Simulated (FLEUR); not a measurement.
# A series of single points on LuSb

System: LuSb (2 atoms in the cell).
Method: Kohn-Sham DFT of a periodic cell, PBE, all-electron, no spin polarisation (FLEUR MaX-R8.1 (later development tree)).

The 7 runs differ only in the geometry, by an even scaling of the cell at fixed fractional positions. The structure derives from a Materials Project entry.

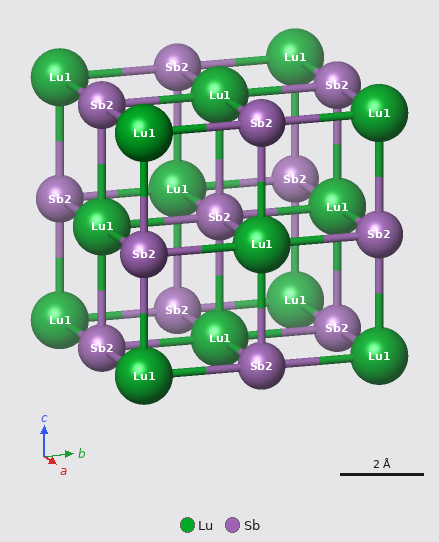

Figure 1. The structure of run 4 (ball-and-stick view of the cell 4 times as large as that of the calculation, set on its symmetry axes, seen slightly off an axis; atoms are numbered from 1 in the order of the input).

**Input of run 4**
```
<?xml version="1.0" encoding="UTF-8" standalone="no"?>
<fleurInput fleurInputVersion="0.39">
   <comment>
      LuSb                                                                                                
   </comment>
   <calculationSetup>
      <cutoffs Kmax="4.12" Gmax="12.8" GmaxXC="12.8" numbands="0"/>
      <scfLoop itmax="60" minDistance="0.00001" maxIterBroyd="15" imix="Anderson" alpha="0.05" precondParam="0.0" spinf="2.0" sdNocoIR="T"/>
      <coreElectrons ctail="T" frcor="F" kcrel="0" coretail_lmax="0"/>
      <xcFunctional name="pbe" relativisticCorrections="F"/>
      <magnetism jspins="1"/>
      <soc l_soc="F" theta="0.0" phi="0.0" spav="F"/>
      <expertModes spex="0" secvar="F"/>
      <geometryOptimization l_f="T" forcealpha="1.0" forcemix="BFGS" epsdisp="0.0005" epsforce="0.0002"/>
      <ldaU l_linMix="F" mixParam="0.05" spinf="1.0"/>
   </calculationSetup>
   <cell>
      <bzIntegration valenceElectrons="46.0" mode="hist" fermiSmearingEnergy="0.00183747">
         <kPointListSelection listName="default-1"/>
         <!-- k-points included here -->
         <xi:include xmlns:xi="http://www.w3.org/2001/XInclude" href="kpts.xml"> </xi:include>
      </bzIntegration>
      <!-- symmetry operations included here -->
      <xi:include xmlns:xi="http://www.w3.org/2001/XInclude" href="sym.xml"> </xi:include>
      <bulkLattice scale="1.0">
         <bravaisMatrix>
            <row-1>    0.0000000000000000     5.7435029064690255     5.7435029064690255</row-1>
            <row-2>    5.7435029064690255     0.0000000000000000     5.7435029064690255</row-2>
            <row-3>    5.7435029064690255     5.7435029064690255     0.0000000000000000</row-3>
         </bravaisMatrix>
      </bulkLattice>
   </cell>
   <atomSpecies>
      <species name="Lutetium (Lu)" element="Lu" atomicNumber="71">
         <mtSphere radius="2.66" gridPoints="879" logIncrement="0.015"/>
         <atomicCutoffs lmax="11" lnonsphr="8"/>
         <electronConfig flipSpins="F">
            <coreConfig>(1s1/2) (2s1/2) (2p1/2) (2p3/2) (3s1/2) (3p1/2) (3p3/2) (4s1/2) (3d3/2) (3d5/2) (4p1/2) (4p3/2) (4d3/2) (4d5/2)</coreConfig>
            <valenceConfig>(5s1/2) (5p1/2) (5p3/2) (6s1/2) (4f5/2) (4f7/2) (5d3/2) (5d5/2)</valenceConfig>
            <stateOccupation state="(5d3/2)" spinUp="0.200000" spinDown="0.200000"/>
            <stateOccupation state="(5d5/2)" spinUp="0.300000" spinDown="0.300000"/>
         </electronConfig>
         <energyParameters s="6" p="6" d="5" f="4"/>
         <lo type="SCLO" l="0" n="5" eDeriv="0"/>
         <lo type="SCLO" l="1" n="5" eDeriv="0"/>
         <lo type="SCLO" l="2" n="5" eDeriv="2"/>
         <lo type="SCLO" l="3" n="4" eDeriv="2"/>
      </species>
      <species name="Antimony (Sb)" element="Sb" atomicNumber="51">
         <mtSphere radius="2.38" gridPoints="813" logIncrement="0.016"/>
         <atomicCutoffs lmax="10" lnonsphr="8"/>
         <electronConfig flipSpins="F">
            <coreConfig>(1s1/2) (2s1/2) (2p1/2) (2p3/2) (3s1/2) (3p1/2) (3p3/2) (4s1/2) (3d3/2) (3d5/2)</coreConfig>
            <valenceConfig>(4p1/2) (4p3/2) (5s1/2) (4d3/2) (4d5/2) (5p1/2) (5p3/2)</valenceConfig>
            <stateOccupation state="(5p1/2)" spinUp="0.500000" spinDown="0.500000"/>
            <stateOccupation state="(5p3/2)" spinUp="1.000000" spinDown="1.000000"/>
         </electronConfig>
         <energyParameters s="5" p="5" d="5" f="4"/>
         <lo type="SCLO" l="1" n="4" eDeriv="0"/>
         <lo type="SCLO" l="1" n="4" eDeriv="1"/>
         <lo type="SCLO" l="2" n="4" eDeriv="0"/>
         <lo type="SCLO" l="2" n="4" eDeriv="1"/>
         <lo type="SCLO" l="0" n="5" eDeriv="2"/>
         <lo type="SCLO" l="3" n="4" eDeriv="2"/>
      </species>
   </atomSpecies>
   <atomGroups>
      <atomGroup species="Lutetium (Lu)">
         <relPos label="                   1">.0000000000 .0000000000 .0000000000</relPos>
         <force calculate="T" relaxXYZ="TTT"/>
      </atomGroup>
      <atomGroup species="Antimony (Sb)">
         <relPos label="                   2">1.000/2.000 1.000/2.000 1.000/2.000</relPos>
         <force calculate="T" relaxXYZ="TTT"/>
      </atomGroup>
   </atomGroups>
   <output dos="F" band="F" slice="F">
      <checks vchk="F" cdinf="F"/>
      <bandDOS minEnergy="-.5*Htr" maxEnergy="0.5*Htr" sigma="0.015" storeEVData="T"/>
      <vacuumDOS vacdos="F" integ="F" star="F" nstars="0" locx1="0.0" locy1="0.0" locx2="0.0" locy2="0.0" nstm="0" tworkf="0.0"/>
      <unfoldingBand unfoldBand="F" supercellX="1" supercellY="1" supercellZ="1"/>
      <plotting iplot="0" polar="F">
         <plot TwoD="T" vec1="  1.0  0.0  0.0" vec2="  0.0  1.0  0.0" vec3="  0.0  0.0  1.0" zero="  0.0  0.0  0.0" file="plot"/>
      </plotting>
      <chargeDensitySlicing numkpt="0" minEigenval="0.0" maxEigenval="0.0" nnne="0" pallst="F"/>
      <specialOutput eonly="F"/>
      <moessbauerParams electricFieldGradient="T" isomerShift="T" coreHyperfine="T" valenceHyperfine="T"/>
      <magneticCircularDichroism mcd="F" energyLo="-10.0" energyUp="0.0"/>
   </output>
  <!-- We include the file relax.xml here to enable relaxations (see documentation) -->
  <xi:include xmlns:xi="http://www.w3.org/2001/XInclude" href="relax.xml"> <xi:fallback/> </xi:include>
</fleurInput>
```

Command:
```bash
inpgen -f crystal.txt -profile fastHighL; fleur_MPI
```

Lattice vectors (Å) and fractional positions of run 4:
```
   0.000000    3.039331    3.039331
   3.039331    0.000000    3.039331
   3.039331    3.039331    0.000000
Lu  0.000000  0.000000  0.000000
Sb  0.500000  0.500000  0.500000
```

Run 3 has the same physical settings and fractional positions; its lattice vectors (Å) are:
```
   0.000000    3.018932    3.018932
   3.018932    0.000000    3.018932
   3.018932    3.018932    0.000000
```

**Results, with one run withheld**

```csv
run,volume per atom (Å³),"free energy per atom, from the lowest run given (meV)"
1,26.391,27.48
2,26.953,13.06
3,27.514,?
4,28.076,0.00
5,28.637,0.49
6,29.199,5.02
7,29.760,13.26
```

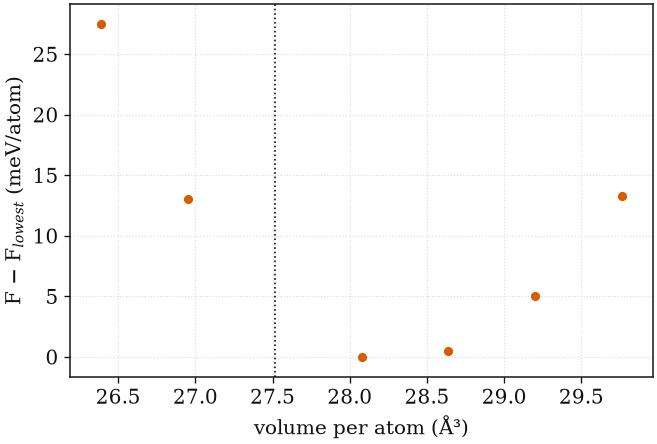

Figure 2. Free energy per atom of the runs given; the dotted line marks run 3.

Estimate the energy of run 3 from the others.

A cubic polynomial in V^(−2/3) (the Birch–Murnaghan form), fitted to the 6 runs given, misses them by at most 0.02 meV per atom. With x = V^(−2/3) − 0.10812 Å⁻², it reads F = −0.11712 + 908.36 x + 1.0642e+06 x² − 1.0555e+06 x³ (meV per atom). At run 3 it gives 4.07 meV per atom, and the run itself gives 4.04. The fit has its minimum at 28.295 Å³ per atom, where V d²F/dV² gives 62.2 GPa: the bulk modulus at this level, since symmetry fixes the shape and the positions.

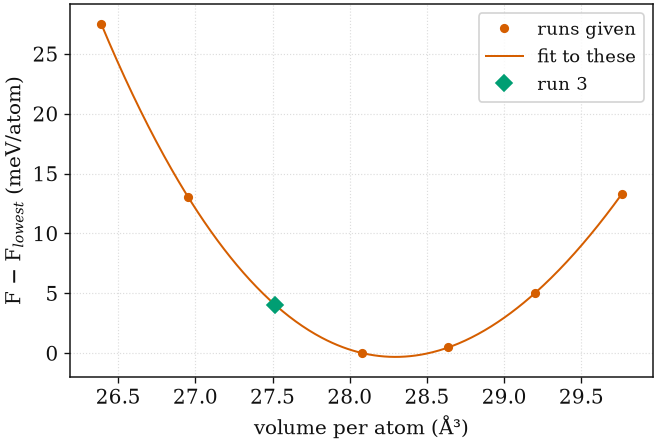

Figure 3. The fit and the withheld run.

**Output (run 3)**
```
Welcome to FLEUR        (www.flapw.de)
      MaX-Release 8.1          (www.max-centre.eu)

 ========== k-point set info ==========
 Selected k-point list: default-1
 k-point list type: mesh
 8 x 8 x 8
 Number of k points: 29

 ------------Calculation Setup---------------------------
 Number of MPI-tasks      :            1
 Number of PE/node        :            1
 Number of OMP-threads    :            1
 Most efficient MPI parallelization for:
           1          29
 Additional eigenvalue parallelization possible
 Number of basis functions:          531
 Approximate size of matrices (H+S) per k-point:         0.004 GB
 --------------------------------------------------------

 Iteration:     1   Distance:       7.18667357 me/bohr^3

 Iteration:     2   Distance:       6.44305245 me/bohr^3

 Iteration:     3   Distance:       4.09805460 me/bohr^3

 Iteration:     4   Distance:       1.60509388 me/bohr^3

 Iteration:     5   Distance:       1.40918559 me/bohr^3

 Iteration:     6   Distance:       0.50149477 me/bohr^3

 Iteration:     7   Distance:       0.61740016 me/bohr^3

 Iteration:     8   Distance:       0.11960587 me/bohr^3

 Iteration:     9   Distance:       0.11837607 me/bohr^3

 Iteration:    10   Distance:       0.02479881 me/bohr^3

 Iteration:    11   Distance:       0.00457392 me/bohr^3

 Iteration:    12   Distance:       0.00203431 me/bohr^3

 Iteration:    13   Distance:       0.00070933 me/bohr^3

 Iteration:    14   Distance:       0.00013706 me/bohr^3

 Iteration:    15   Distance:       0.00004088 me/bohr^3

 Iteration:    16   Distance:       0.00003385 me/bohr^3

 Iteration:    17   Distance:       0.00001488 me/bohr^3

 Iteration:    18   Distance:       0.00000286 me/bohr^3

 ********************************************************************
 Run finished successfully
 Stop message:
   all done
 ********************************************************************
```

Wall times with 2 atoms in the input: PBE equation of state (6 runs), 46 to 54 s each; PBE single point, 81 s. They ran on one thread of Arm Neoverse V2. This isn't a like-for-like benchmark. The hosts were shared, so the times are rough.
